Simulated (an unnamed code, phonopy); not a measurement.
## ZrC: free energy at 0 K against volume, fitted and tested on a withheld row

The database entry behind the starting cell differs from later determinations by our own check (an axis about 0.7 % long against later determinations), so it need not match the best structure at ambient conditions.

System: ZrC, 1 Zr and 1 C in the cell, space group Fm-3m. From the study “Grüneisen parameters and expansion of ZrC (Fm-3m)”.

Method: DFT PBEsol, scalar-relativistic, plane waves, PAW (unnamed code). Settings shared by all rows: cutoff 420 eV.

The table, with one value held back:

```
volume (Å³/atom)  free energy at 0 K (meV/atom)
           12.34                          12.88
          12.531                           4.57
          12.722                           0.83
          12.912                              ?
          13.103                           5.77
          13.358                          17.31
```

Fit the rows given and predict the free energy at 0 K at volume = 12.912 Å³/atom.

**Law.** Energy against volume follows the Birch–Murnaghan form, which is a polynomial in the Eulerian strain: second order (which fixes B′ at 4), a parabola in t = (V/12.912)^(−2/3) − 1. In symbols, E = c0 + c1 t + c2 t², with free energy at 0 K in meV/atom.

**Fit.** Least squares on 5 rows gives c0 = 1.3331, c1 = -253.939 and c2 = 20553.2.

```
volume (Å³/atom)           t  computed     fit  computed − fit
           12.34    0.030668     12.88  12.876           0.004
          12.531    0.020168      4.57   4.572          -0.002
          12.722   0.0099319      0.83   0.838          -0.008
          13.103  -0.0097416      5.77   5.757           0.013
          13.358   -0.022385     17.31  17.316          -0.006
```

The slope vanishes at t = 0.006178, so the minimum lies at V = 12.912 × (1 + t)^(−3/2) = 12.79 Å³/atom. There B = V d²E/dV² = (4/9)(1 + t)² (d²E/dt²) / V = 232 GPa.

**Prediction.** At volume = 12.912 Å³/atom, t = 0, so the law predicts 1.333 meV/atom. The computed value is 1.33 meV/atom, within one unit of its last digit of the prediction. The row lies between fitted rows, so this is an interpolation. The miss is of the size of the rounding of the printed values.

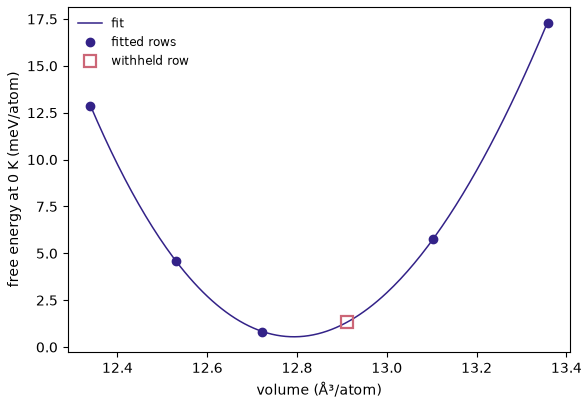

The rows, the fitted law and the withheld row.

Wall times in the study that this comes from, which may hold more runs than are used here (unnamed code, PBEsol, ZrC, 2 atoms, cutoff 420 eV), all on 4 threads of Arm Neoverse V1, shared host:

| run | k-mesh | q-mesh | runs | wall time |
| --- | --- | --- | --- | --- |
| SCF | 6×6×6 | – | 1 | 0.34 s |
| cell relaxation | 8×8×8 | – | 1 | 1.6 s |
| cell relaxation | 16×16×16 | – | 2 | 1.9 to 3.1 s each |
| DFPT phonons | 16×16×16 | 4×4×4 | 6 | 4 to 4.1 min each |
| SCF | 16×16×16 | – | 5 | 0.79 to 0.86 s each |

[Logs are printed without paths, hosts, clocks, repeated set-up lines and the standing remarks that a program may print on its own settings, such as how far it seeks lower states.]

[Hosts, paths, dates, database ids (printed as entryN), source tags and the programs' standing remarks are cut or masked in the printed files.]

[A step with changed settings may run another functional than the one named; its input shows which.]
